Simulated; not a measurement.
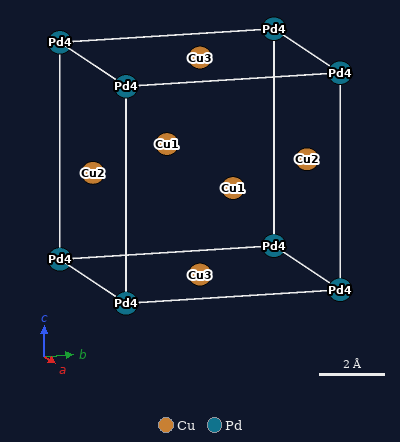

Fig. 1: The input geometry of run A (ball-and-stick view of the cell of the calculation, seen slightly off an axis; atoms are numbered from 1 in the order of the input). An atom can appear more than once, as a periodic image.

**Mending a single-point calculation on Cu$_{3}$Pd**

System: Cu$_{3}$Pd (P4/mmm, 4 atoms in the cell).
Method of run A: DFT, PBE, plane waves, PAW, no spin polarisation.

The structure derives from an entry of the Crystallography Open Database. Some settings of this run were made unusual or wrong on purpose. Text and figures count atoms from 1; the logs count them from 0 in places.

**Input file, run A**
```yaml
crystal:
  lattice:
    - [6.98631678, 0.0, 0.0]
    - [0.0, 6.98631678, 0.0]
    - [0.0, 0.0, 6.91450719]
  atoms:
    - { symbol: Cu, position: [0.0, 0.5, 0.5] }
    - { symbol: Cu, position: [0.5, 0.0, 0.5] }
    - { symbol: Cu, position: [0.5, 0.5, 0.0] }
    - { symbol: Pd, position: [0.0, 0.0, 0.0] }
basis:
  ecutwfc: 420
  ecutrho_ratio: 4
kpoints:
  mp_grid: { grid: [10, 10, 10] }
hamiltonian:
  xc: pbe
scf:
  occupations: { method: gaussian, width: 0.05 }
  max_iter: 50
output:
  forces: true
  stress: true
```

Launched with:
```bash
dft run input.yaml --threads 4 --pin off --max-ram 9216MiB --backend cpu --events-out ev --progress --plain --runs-dir out
```

Hardware: 4 threads of Arm Neoverse N1, 24 GiB of memory available, shared host.

**Output, shortened to warnings, some set-up lines, iterations and results (run A)**
```
Basis set: ecut = 420 eV, 6611 PW (Γ), exchange–correlation on 96×96×96 points (8 copies of the dense FFT grid, shifted against one another)
Symmetry: 16 space group operations
k-points: 126 of 1000
Initial density: superposition of atomic densities (neutral atoms: chi_scale 0, normalization atom), corrected by the library's trained network
[...]
SCF iter   1: F=—  HF=-26834.970928 eV  |F-HF|=—  |Δ(HF+E_count)|=         —  Δρ=3.50e-3  dr2=1.06e-1  ethr=1.77e-3  ⟨swp⟩=6.4  Hψ=19527  notcnv=0
SCF iter   2: F=—  HF=-26834.977114 eV  |F-HF|=—  |Δ(HF+E_count)|=   6.19e-3  Δρ=4.96e-3  dr2=8.05e-2  ethr=1.42e-4  ⟨swp⟩=2.4  Hψ=9803  notcnv=0  defer=86
SCF iter   3: F=—  HF=-26834.966880 eV  |F-HF|=—  |Δ(HF+E_count)|=   1.02e-2  Δρ=8.86e-4  dr2=4.16e-3  ethr=1.07e-4  ⟨swp⟩=2.0  Hψ=8598  notcnv=0  defer=86
SCF iter   4: F=—  HF=-26834.968655 eV  |F-HF|=—  |Δ(HF+E_count)|=   1.77e-3  Δρ=5.13e-4  dr2=1.53e-3  ethr=5.55e-6  ⟨swp⟩=2.0  Hψ=8837  notcnv=0  defer=86
SCF iter   5: F=—  HF=-26834.968898 eV  |F-HF|=—  |Δ(HF+E_count)|=   2.43e-4  Δρ=3.13e-4  dr2=8.37e-4  ethr=2.04e-6  ⟨swp⟩=2.0  Hψ=7900  notcnv=0  defer=86
SCF iter   6: F=—  HF=-26834.968882 eV  |F-HF|=—  |Δ(HF+E_count)|=   1.60e-5  Δρ=5.24e-5  dr2=2.11e-5  ethr=1.12e-6  ⟨swp⟩=1.0  Hψ=5332  notcnv=0  defer=86
SCF iter   7: F=—  HF=-26834.969052 eV  |F-HF|=—  |Δ(HF+E_count)|=   1.70e-4  Δρ=6.38e-5  dr2=1.05e-5  ethr=2.82e-8  ⟨swp⟩=2.0  Hψ=8297  notcnv=0  defer=86
SCF iter   8: F=—  HF=-26834.969050 eV  |F-HF|=—  |Δ(HF+E_count)|=   1.46e-6  Δρ=1.32e-5  dr2=2.46e-6  ethr=1.40e-8  ⟨swp⟩=2.0  Hψ=7727  notcnv=0  defer=86
SCF iter   9: F=-26834.969051 eV  HF=-26834.969051 eV  |F-HF|=9.58e-8  |Δ(HF+E_count)|=   9.06e-7  Δρ=4.82e-6  dr2=1.17e-7  ethr=4.50e-10  ⟨swp⟩=3.0  Hψ=19265  notcnv=0
SCF 1 converged in 9 iterations: F = -26834.969051 eV  dr2 = 1.17e-7
SCF converged after 9 iterations
Free energy (F): -26834.969051 eV
Harris-Foulkes:  -26834.969051 eV  (|F-HF|=9.58e-8)
Internal energy: -26834.962661 eV  (E = F + TS)
E sigma→0 (E₀):  -26834.965856 eV
Entropy (-TS):   -0.006390 eV (-1.597 meV/atom)
Fermi energy:    -1.241973 eV
--- Per-component energies (eV) ---
  E_band       = -2447.052048
  E_kinetic    = 1417.240848
  E_local      = -24657.454693  (includes V_loc(G=0)·N_el)
  E_nonlocal   = 1462.063242
  E_hartree    = 10833.167119
  E_xc         = -414.055370
  E_vxc        = -525.825703  (∫ρ·V_xc dr)
  E_paw        = -8806.763217  (= ΣΔE_a)
  E_vpaw       = -1809.383273  (= ΣTr[D̂ρ^β])
  E_aug_tail   = 0.001002  (compensation charges beyond the density's cutoff)
  E_ewald      = -6669.161593
  E_smearing   = -0.006390  (= −TS)
  E_closure    = -0.000000  (closes the sum)
  Σ components = -26834.969051   (vs F -26834.969051, Δ=0.00e0)
--- Forces (eV/Å), atoms counted from 1 ---
  atom   1  Cu     0.00000000     0.00000000     0.00000000
  atom   2  Cu     0.00000000     0.00000000     0.00000000
  atom   3  Cu     0.00000000     0.00000000     0.00000000
  atom   4  Pd     0.00000000    -0.00000000     0.00000000
  max |Σ_I F_I| component: 1.42e-28 eV/Å
--- Stress (GPa, compression-positive) ---
       -1.453484       0.000000       0.000000
        0.000000      -1.453484       0.000000
        0.000000       0.000000      -1.457738
  P = ⅓ Tr σ = -1.4549 GPa (-14.549 kbar)
```

> What should be changed in this input?

A setting was made wrong on purpose: a lattice typed in bohr (`crystal.lattice`). Numbers in bohr are read as ångström, so the cell is 1.89 times too large and the atoms hardly bond. The run converged all the same; its numbers are those of the faulty input and shouldn't be used.

A run of the same system that converges differs from this input as follows (lines with − go, lines with + come):
```diff
-    - [6.98631678, 0.0, 0.0]
-    - [0.0, 6.98631678, 0.0]
-    - [0.0, 0.0, 6.91450719]
+    - [3.6969996764, 0.0, 0.0]
+    - [0.0, 3.6969996764, 0.0]
+    - [0.0, 0.0, 3.6589996797]
-  max_iter: 50
+  eigenvalues: true
```

**Output, shortened to warnings, some set-up lines, iterations and results (run B)**
```
Basis set: ecut = 420 eV, 981 PW (Γ), exchange–correlation on 50×50×50 points (8 copies of the dense FFT grid, shifted against one another)
Symmetry: 16 space group operations
k-points: 126 of 1000
Initial density: superposition of atomic densities (neutral atoms: chi_scale 0, normalization atom), corrected by the library's trained network
[...]
SCF iter   1: F=—  HF=-26848.752010 eV  |F-HF|=—  |Δ(HF+E_count)|=         —  Δρ=3.26e-3  dr2=5.90e-3  ethr=1.77e-3  ⟨swp⟩=6.1  Hψ=20524  notcnv=0  defer=3
SCF iter   2: F=—  HF=-26848.751247 eV  |F-HF|=—  |Δ(HF+E_count)|=   7.64e-4  Δρ=1.55e-3  dr2=1.47e-3  ethr=7.87e-6  ⟨swp⟩=2.0  Hψ=8259  notcnv=0  defer=39
SCF iter   3: F=—  HF=-26848.751090 eV  |F-HF|=—  |Δ(HF+E_count)|=   1.57e-4  Δρ=3.62e-4  dr2=7.71e-5  ethr=1.96e-6  ⟨swp⟩=1.5  Hψ=5845  notcnv=0  defer=39
SCF iter   4: F=—  HF=-26848.751076 eV  |F-HF|=—  |Δ(HF+E_count)|=   1.41e-5  Δρ=2.23e-4  dr2=2.03e-5  ethr=1.03e-7  ⟨swp⟩=2.1  Hψ=7895  notcnv=0  defer=39
SCF iter   5: F=—  HF=-26848.751072 eV  |F-HF|=—  |Δ(HF+E_count)|=   3.76e-6  Δρ=4.75e-5  dr2=9.46e-7  ethr=2.71e-8  ⟨swp⟩=2.0  Hψ=7542  notcnv=0  defer=39
SCF iter   6: F=—  HF=-26848.751072 eV  |F-HF|=—  |Δ(HF+E_count)|=   1.47e-7  Δρ=1.46e-5  dr2=1.21e-7  ethr=1.26e-9  ⟨swp⟩=2.0  Hψ=8695  notcnv=0  defer=39
SCF iter   7: F=-26848.751072 eV  HF=-26848.751072 eV  |F-HF|=7.18e-9  |Δ(HF+E_count)|=   4.73e-9  Δρ=4.03e-6  dr2=1.16e-8  ethr=1.33e-10  ⟨swp⟩=6.9  Hψ=20772  notcnv=0
SCF 1 converged in 7 iterations: F = -26848.751072 eV  dr2 = 1.16e-8
SCF converged after 7 iterations
Free energy (F): -26848.751072 eV
Harris-Foulkes:  -26848.751072 eV  (|F-HF|=7.18e-9)
Internal energy: -26848.749152 eV  (E = F + TS)
E sigma→0 (E₀):  -26848.750112 eV
Entropy (-TS):   -0.001919 eV (-0.480 meV/atom)
Fermi energy:    17.583467 eV
--- Per-component energies (eV) ---
  E_band       = -1188.856728
  E_kinetic    = 1415.404053
  E_local      = -13998.529290  (includes V_loc(G=0)·N_el)
  E_nonlocal   = 1390.188084
  E_hartree    = 6127.027409
  E_xc         = -437.752530
  E_vxc        = -558.905886  (∫ρ·V_xc dr)
  E_paw        = -8742.199184  (= ΣΔE_a)
  E_vpaw       = -1691.073718  (= ΣTr[D̂ρ^β])
  E_aug_tail   = 0.001029  (compensation charges beyond the density's cutoff)
  E_ewald      = -12602.888723
  E_smearing   = -0.001919  (= −TS)
  E_closure    = -0.000000  (closes the sum)
  Σ components = -26848.751072   (vs F -26848.751072, Δ=0.00e0)
--- Forces (eV/Å), atoms counted from 1 ---
  atom   1  Cu     0.00000000     0.00000000     0.00000000
  atom   2  Cu     0.00000000     0.00000000     0.00000000
  atom   3  Cu     0.00000000    -0.00000000     0.00000000
  atom   4  Pd    -0.00000000     0.00000000     0.00000000
  max |Σ_I F_I| component: 2.52e-28 eV/Å
--- Stress (GPa, compression-positive) ---
        4.320028       0.000000       0.000000
        0.000000       4.320028       0.000000
        0.000000       0.000000       4.975505
  P = ⅓ Tr σ = 4.5385 GPa (45.385 kbar)
```

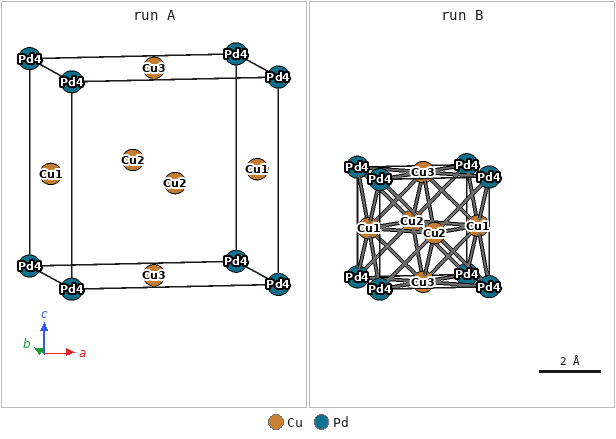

Fig. 2: The two input geometries at one scale (ball-and-stick view of the cell of the calculation, seen slightly off an axis). The atoms keep their places relative to the cell (all moves are under 0.005 Å). The drawn cell changes as follows: a = b 6.986 → 3.697 Å (−47.1 %), c 6.915 → 3.659 Å (−47.1 %); the volume changes by −85.2 %. Among the contacts that change: Cu1–Cu2 4.940 → 2.614 Å, Cu3–Pd4 4.940 → 2.614 Å, Cu1–Cu3 4.915 → 2.601 Å, Cu1–Pd4 4.915 → 2.601 Å.

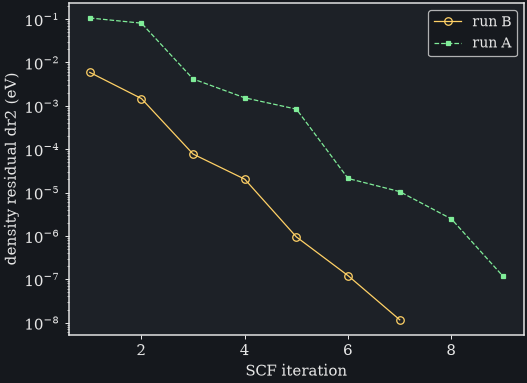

Fig. 3: Convergence of the two runs: density residual dr2 against the SCF iteration. Run B takes 7 iterations in all, and run A takes 9.

**The two runs side by side**

| quantity | run A | run B |
| --- | --- | --- |
| outcome | converged | converged |
| free energy per atom (eV) | −6708.7423 | −6712.1878 |
| energy per atom, smearing taken to zero (eV) | −6708.7415 | −6712.1875 |
| gap on the mesh (eV) | – | 0.00 |
| pressure (GPa) | −1.45 | 4.54 |
| volume per atom (Å³) | 84.37 | 12.50 |
| largest force (eV/Å) | 0.000 | 0.000 |
| SCF iterations | 9 | 7 |
| irreducible k-points | 126 | 126 |
| plane waves at Γ | 6611 | 981 |
| wall time (shared host) | 36 s | 6.2 s |

With the same functional and potentials, run B lies 3445.5 meV per atom lower. The pressure goes from −1.45 to 4.54 GPa. The volume per atom goes from 84.37 to 12.50 Å³. The SCF takes 7 iterations against 9. The plane waves at Γ go from 6611 to 981. On the same kind of shared host run B took about 0.17 times as long.
